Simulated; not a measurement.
# TlF: what Al Kα photoemission sees of the valence band

TlF in the orthorhombic space group Pma2, a = 5.185 Å, b = 5.192 Å and c = 6.098 Å. Calculated with the LDA functional (a plane-wave cutoff of 420 eV and 6 × 6 × 6 k-points); the density of states was taken on 8 × 8 × 8 k-points. Each shell's density of states is weighted with its atomic cross section and its angular factor (linearly polarised light, analyser at 30°) and broadened (Gaussian of 0.45 eV, Lorentzian of 0.1 eV).

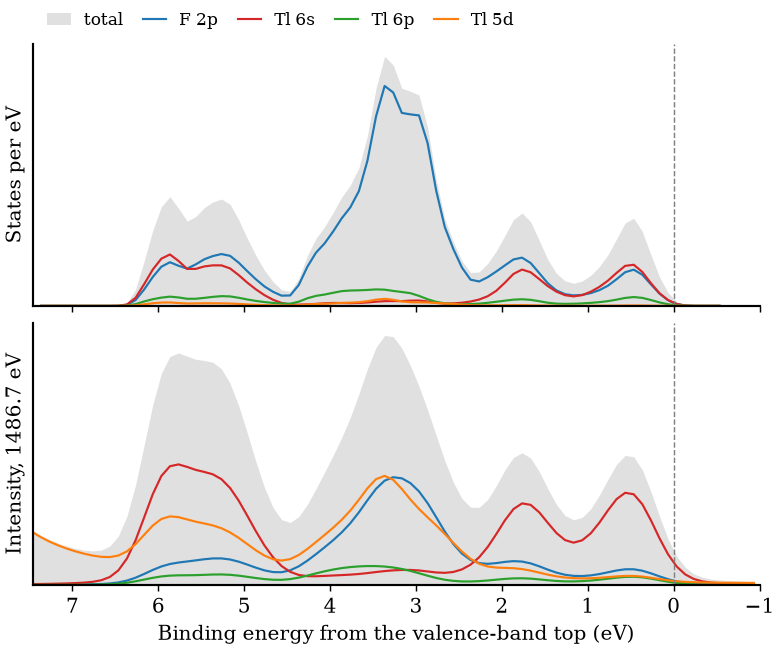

Of the filled states in the plot 68 % are F 2p, but they give 24 % of the intensity that these states yield at 1486.7 eV, since their cross section per electron is small. In the plot the spectrum peaks at 0.6 eV (Tl 6s, 71 %), 1.8 eV (Tl 6s, 62 %), 3.4 eV (a mix, Tl 5d first with 44 %) and 5.8 eV (Tl 6s, 52 %). Other strong lines lie outside the plot: Tl 5d at 10.0 eV and F 2s at 21.1 eV. Measured levels of such inner shells lie deeper. Spin–orbit coupling, left out here, splits the Tl 5d line. With the lifetime broadening chosen here, their tails reach into the plot and count in the shares.

The levels are Kohn–Sham ones, so measured peaks can lie elsewhere, and satellites and background are missing. Spin–orbit coupling is left out. It splits the 6p states of Tl by over 1 eV, so the real states there look different. The Tl 5d level splits in two as well.

Cost of the run (SCF, fields at the nuclei and DOS, LDA, TlF, 8 atoms, k-mesh 6×6×6, cutoff 420 eV, dense mesh 8×8×8): 19 s of wall time on 4 threads of AMD EPYC 9R14 (Zen 4), shared host.
